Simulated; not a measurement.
Single-point calculation of SrCd

The run: single-point calculation of SrCd (P4/mmm, 2 atoms in the cell). Method and program: DFT PBEsol, scalar-relativistic, plane waves, PAW, no spin polarisation.

The structure derives from an entry of the Crystallography Open Database. It belongs to a series of runs on one base structure; here: strain -0.015 along x and y, +0.000 along z, atoms carried along. Figures and captions count atoms from 1; the log counts them from 0 in places.

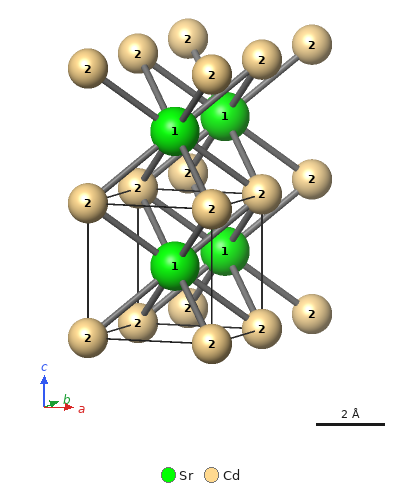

The structure as given in the input (ball-and-stick view of the cell of the calculation, repeated 1 × 2 × 2, seen slightly off an axis; atoms are numbered from 1 in the order of the input). An atom can appear more than once, as a periodic image. Near neighbours in the periodic cell (some may lie outside the picture): Sr has 8 Cd at 3.43 Å; Cd has 8 Sr at 3.43 Å.

## Results in brief

- outcome: converged
- space group (tolerance 0.01 Å): P4/mmm (123)
- electrons treated: 30
- free energy: −11676.9097 eV
- Fermi energy: 9.444 eV
- gap on the k-point mesh: none (metallic)
- pressure: 0.30 GPa
- largest force (length of the vector): under 0.001 eV/Å
- hardware: 1 thread of Arm Neoverse V1, 24 GiB of memory available, shared host
- wall time: 16 s
- peak memory: 0.43 GiB

## Input
```yaml
crystal:
  lattice:
    - [3.942955, 0.0, 0.0]
    - [0.0, 3.942955, 0.0]
    - [0.0, 0.0, 4.003]
  atoms:
    - { symbol: Sr, position: [0.5, 0.5, 0.5] }
    - { symbol: Cd, position: [0.0, 0.0, 0.0] }
basis:
  ecutwfc: 420
kpoints:
  mp_grid: { grid: [12, 12, 12] }
hamiltonian:
  xc: pbesol
scf:
  occupations: { method: gaussian, width: 0.15 }
output:
  forces: true
  stress: true
  eigenvalues: true
  write_density: true
  write_potential: true
  elf: true
  volumetric_format: npy
```

Launched with:
```bash
dft run input.yaml --threads 1 --pin off --max-ram 2560MiB --backend cpu --events-out ev --progress --plain --runs-dir out
```

## What the program printed
```
Engine: dft, aarch64-unknown-linux-gnu
Pseudopotentials: kind: paw
Pseudopotential: Sr, paw, valence charge 10, recommended cutoff 420 eV (normal), Sr.paw
Pseudopotential: Cd, paw, valence charge 20, recommended cutoff 420 eV (normal), Cd.paw
Functional definition: PBEsol
  exchange = pbesol_x
  correlation = pbesol_c
Crystal: 2 atoms, lattice volume = 62.234 Å³
Basis set: ecut = 420 eV, 1221 PW (Γ), exchange–correlation on 54×54×54 points (8 copies of the dense FFT grid, shifted against one another)
Bands: 19, of which v1, the nominal top of the filled ones, is band 15 counted from 1 (14 counted from 0)
Symmetry: 16 space group operations
Space group: P4/mmm (ITA 123), of the structure as read, at distance tolerance 4.0e-5 Å
k-points: 196 of 1728
Non-local potential: Sr, projectors of the file, l = 0: 3, l = 1: 2, l = 2: 2
Non-local potential: Cd, projectors of the file, l = 0: 3, l = 1: 2, l = 2: 2, l = 3: 1
PAW form: soft (Blöchl's): semilocal exchange-correlation on the pseudo side does not see the compensation charge
PAW frozen core: Sr, regenerated for the run's functional, and the local potential with it (the file was generated under x = pbe(κ = 0.804, μ = 0.2195149727645171), c = pbe(β = 0.06672455060314922))
PAW frozen core: Cd, regenerated for the run's functional, and the local potential with it (the file was generated under x = pbe(κ = 0.804, μ = 0.2195149727645171), c = pbe(β = 0.06672455060314922))
PAW one-centre angular grid: Sr, 110 points (default); XC on 64 Gauss nodes
PAW one-centre angular grid: Cd, 590 points (default); XC on 64 Gauss nodes
Initial density: superposition of atomic densities (neutral atoms: chi_scale 0, normalization atom), corrected by the library's trained network
Initial wavefunctions: pseudopotential atomic-orbital guess
Functional: x = pbesol(κ = 0.804, μ = 0.12345679012345678), c = pbesol(β = 0.046)
SCF iter   1: F=—  HF=-11676.909746 eV  |F-HF|=—  |Δ(HF+E_count)|=         —  Δρ=3.17e-3  dr2=5.48e-3  ethr=1.77e-3  ⟨swp⟩=5.9  Hψ=19328  notcnv=0
preconditioner: auto → Kerker (q_TF=auto, 2.416 Å⁻¹)  [metal: Δε(μ)=0.005 eV  Ē_g=12.472 eV  σ=0.150 eV  W_gap=0.02  n_scr=18 (ndim 8)  ℏωp=21.1 eV  f_vac=0.000  D(μ)=1.62/eV (n_scr^D=6)]
SCF iter   2: F=—  HF=-11676.909946 eV  |F-HF|=—  |Δ(HF+E_count)|=   2.00e-4  Δρ=1.01e-3  dr2=6.68e-4  ethr=1.83e-5  ⟨swp⟩=2.8  Hψ=8824  notcnv=0
SCF iter   3: F=—  HF=-11676.909761 eV  |F-HF|=—  |Δ(HF+E_count)|=   1.85e-4  Δρ=3.87e-4  dr2=8.39e-5  ethr=2.23e-6  ⟨swp⟩=2.0  Hψ=4843  notcnv=0
SCF iter   4: F=—  HF=-11676.909745 eV  |F-HF|=—  |Δ(HF+E_count)|=   1.59e-5  Δρ=6.46e-5  dr2=3.24e-6  ethr=2.80e-7  ⟨swp⟩=2.1  Hψ=6238  notcnv=0
SCF iter   5: F=—  HF=-11676.909745 eV  |F-HF|=—  |Δ(HF+E_count)|=   2.96e-7  Δρ=2.28e-5  dr2=3.29e-7  ethr=1.08e-8  ⟨swp⟩=2.3  Hψ=6074  notcnv=0  defer=1
SCF iter   6: F=-11676.909745 eV  HF=-11676.909745 eV  |F-HF|=3.16e-9  |Δ(HF+E_count)|=   2.81e-8  Δρ=5.10e-6  dr2=1.43e-8  ethr=3.33e-10  ⟨swp⟩=11.5  Hψ=28173  notcnv=0
SCF 1 converged in 6 iterations: F = -11676.909745 eV  dr2 = 1.43e-8
  greatest PAW one-centre occupation: 1.000 electrons in one spin orbital (limit 2), on the Cd atom at site 1 (counted from 0), in its partial waves of l = 0
```

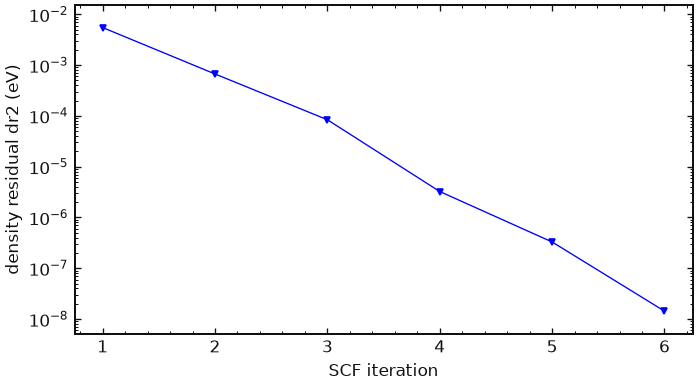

Convergence of the self-consistent field: density residual dr2 against the SCF iteration. The residual falls at every step.

```
SCF converged after 6 iterations
Free energy (F): -11676.909745 eV
Harris-Foulkes:  -11676.909745 eV  (|F-HF|=3.16e-9)
Internal energy: -11676.891509 eV  (E = F + TS)
E sigma→0 (E₀):  -11676.900627 eV
Entropy (-TS):   -0.018236 eV (-9.118 meV/atom)
Fermi energy:    9.443772 eV
--- Per-component energies (eV) ---
  E_band       = -575.118842
  E_kinetic    = 749.687461
  E_local      = -4400.854620  (includes V_loc(G=0)·N_el)
  E_nonlocal   = 237.930662
  E_hartree    = 1899.544182
  E_xc         = -346.995610
  E_vxc        = -382.397416  (∫ρ·V_xc dr)
  E_paw        = -6656.510060  (= ΣΔE_a)
  E_vpaw       = -578.577140  (= ΣTr[D̂ρ^β])
  E_aug_tail   = 0.000011  (compensation charges beyond the density's cutoff)
  E_ewald      = -3160.169842
  E_core_change = 0.476307  (= ΣΔE_core)
  E_smearing   = -0.018236  (= −TS)
  E_closure    = -0.000000  (closes the sum)
  Σ components = -11676.909745   (vs F -11676.909745, Δ=0.00e0)
--- Forces (eV/Å), atoms counted from 1 ---
  atom   1  Sr     0.00000000     0.00000000     0.00000000
  atom   2  Cd     0.00000000     0.00000000     0.00000000
  max |Σ_I F_I| component: 2.29e-29 eV/Å
--- Stress (GPa, compression-positive) ---
        0.354843       0.000000       0.000000
        0.000000       0.354843       0.000000
        0.000000       0.000000       0.196546
  P = ⅓ Tr σ = 0.3021 GPa (3.021 kbar)
--- Band table (eV; the first three rows and the last of 196) ---
  k-point 0: bands = ["-93.1321", "-54.2037", "-54.2029", "-54.2029", "-26.1497", "-8.1152", "-8.1043", "-8.1043", "0.7858", "0.7915", "0.9532", "0.9532", "0.9613", "3.5135", "10.7656", "10.7817", "13.3530", "13.6113", "13.6113"]
  k-point 1: bands = ["-93.1321", "-54.2037", "-54.2029", "-54.2029", "-26.1489", "-8.1319", "-8.1032", "-8.1032", "0.7878", "0.8034", "0.9514", "0.9514", "0.9621", "3.5966", "10.6241", "10.8017", "13.1951", "13.3263", "13.3263"]
  k-point 2: bands = ["-93.1321", "-54.2038", "-54.2029", "-54.2029", "-26.1466", "-8.1773", "-8.1001", "-8.1001", "0.7931", "0.8361", "0.9464", "0.9464", "0.9643", "3.8415", "10.1107", "10.8584", "12.8421", "12.8421", "13.1377"]
  k-point 195: bands = ["-93.1321", "-54.2040", "-54.2035", "-54.2035", "-26.1087", "-8.3052", "-8.3052", "-8.2807", "0.8707", "0.8738", "0.8738", "1.0936", "1.1038", "8.5805", "8.5950", "8.5950", "8.7287", "14.1679", "14.1957"]
```

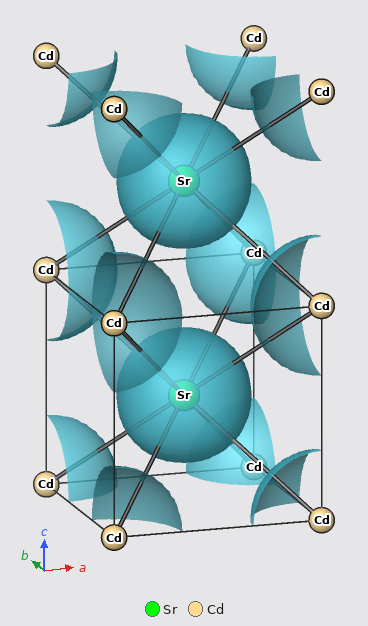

Isosurface of the valence electron density at 0.2 e/Å³ (cyan), seen slightly off an axis. Sticks mark near contacts. The outline is the cell set on symmetry axes. At this value the density breaks into separate islands; it holds about 85 % of the electrons treated as valence (semicore included). It is pinched off along the Sr–Cd (3.43 Å) contacts. On the grid the lowest density along these lines, outside the cores, is 0.09 e/Å³ (Sr–Cd, 3.43 Å). The fields are those of the smooth PAW valence density.

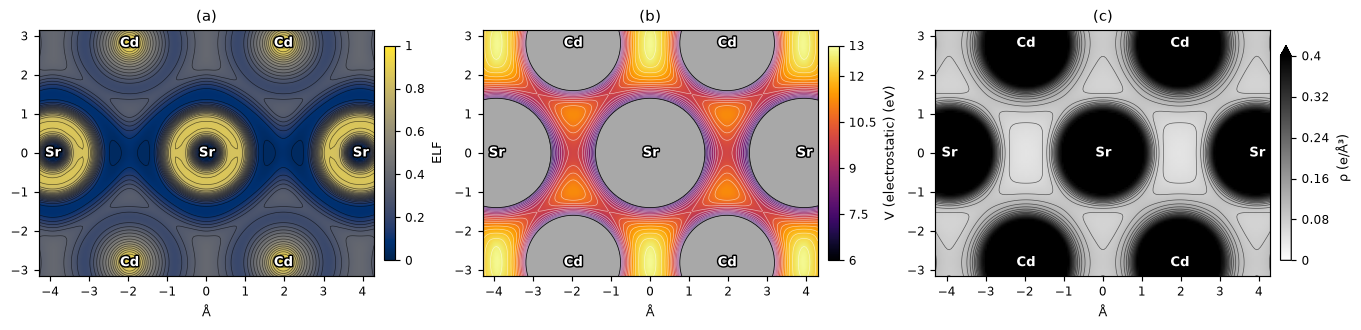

(a) electron localisation function; (b) electrostatic potential (local pseudopotential plus Hartree) felt by an electron; (c) valence pseudo-density on the (011̄) plane of the conventional cell. Grey discs, where drawn, cover atomic cores. Atoms in the plane: Sr and Cd. Sr–Cd (3.43 Å): ρ is about 0.1 e/Å³ halfway; the ELF is about 0.15 at the midpoint (no shared electron pair). Away from the nuclei the density in this plane falls to 0.04 e/Å³ at its lowest. The strong features right at Sr and Cd lie inside the PAW spheres (semicore, d or f shells) and say nothing about bonding. Outside the cores the potential energy rises away from the atoms and is highest about 2.0 Å from the nearest atoms; outside the discs it spans about 6 eV, and its zero is arbitrary.
